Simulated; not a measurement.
# Charge states of Nb_B in BP

Nb on a B site (Nb_B) in BP (F4̄3m), in a supercell of 54 atoms. The total energies were computed with r²SCAN. Formation energies are given with chemical potentials of the pure elements. For B that is the B-rich limit. Other conditions shift all charge states alike, by an amount that depends on the compounds of Nb too. Each straight piece belongs to one charge state, whose charge is the slope; dots mark the transition levels.

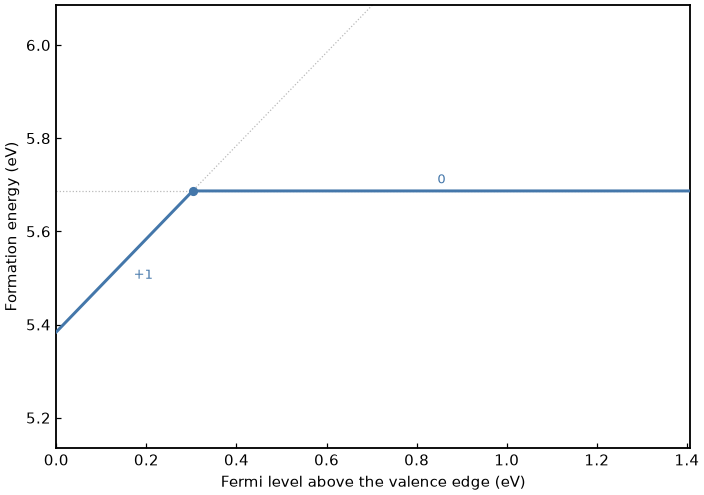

## Questions

1. Which charge state is the lowest with the Fermi level 0.8 eV above the valence edge, and what does the defect cost there?
2. Where is the level ε(+1/0)?
3. Does it act as a donor or an acceptor when the Fermi level is in the middle of the gap?

## Answers

1. 0, at 5.69 eV.
2. 0.30 eV above the valence edge, which is 1.10 eV below the conduction edge.
3. Neither: it is neutral there.

Charge states from +2 to −1 were run. In charge states +2 and −1 carriers would sit in a band of the host, so they are left out. Charged states carry corrections for the periodic images and the potential's zero, of up to 0.65 eV. The gap is 1.41 eV in r²SCAN, as a rule still less than the measured one. Nb is taken from the pure element. If one of its compounds is more stable under these conditions, the defect costs more, by the same amount in every charge state.

Wall times in the study that this comes from, which may hold more runs than are used here, all on 4 threads of Arm Neoverse V1, shared host:

| run | level | formula | atoms | charge | k-mesh | cutoff | runs | wall time |
| --- | --- | --- | --- | --- | --- | --- | --- | --- |
| relaxation of atoms | r2SCAN, spin-polarised | NbB26P27 | 54 | -1 to +2 | 2×2×2 | 500 eV | 5 | 6.6 to 13 min each |
| relaxation of atoms | r2SCAN | NbB26P27 | 54 | 0 to +2 | 2×2×2 | 500 eV | 2 | 3.4 to 4.4 min each |
| relaxation of atoms | r2SCAN | BP | 2 | 0 | 6×6×6 | 500 eV | 1 | 1.2 s |
| SCF and fields at the nuclei, from a saved state | r2SCAN, spin-polarised | NbB26P27 | 54 | -1 to +2 | 2×2×2 | 500 eV | 5 | 55 to 62 s each |
| SCF, from a saved state | r2SCAN | NbB26P27 | 54 | 0 to +2 | 2×2×2 | 500 eV | 7 | 27 s to 8.6 min each |
| SCF and bands | r2SCAN | BP | 2 | 0 | 6×6×6 | 500 eV | 1 | 2 s |
| place-levels (post-processing) | r2SCAN | NbB26P27 | 54 | 0 | – | – | 1 | 0.75 s |

Each time is that of one step. Some steps read the files of earlier runs, which need not all be listed here.
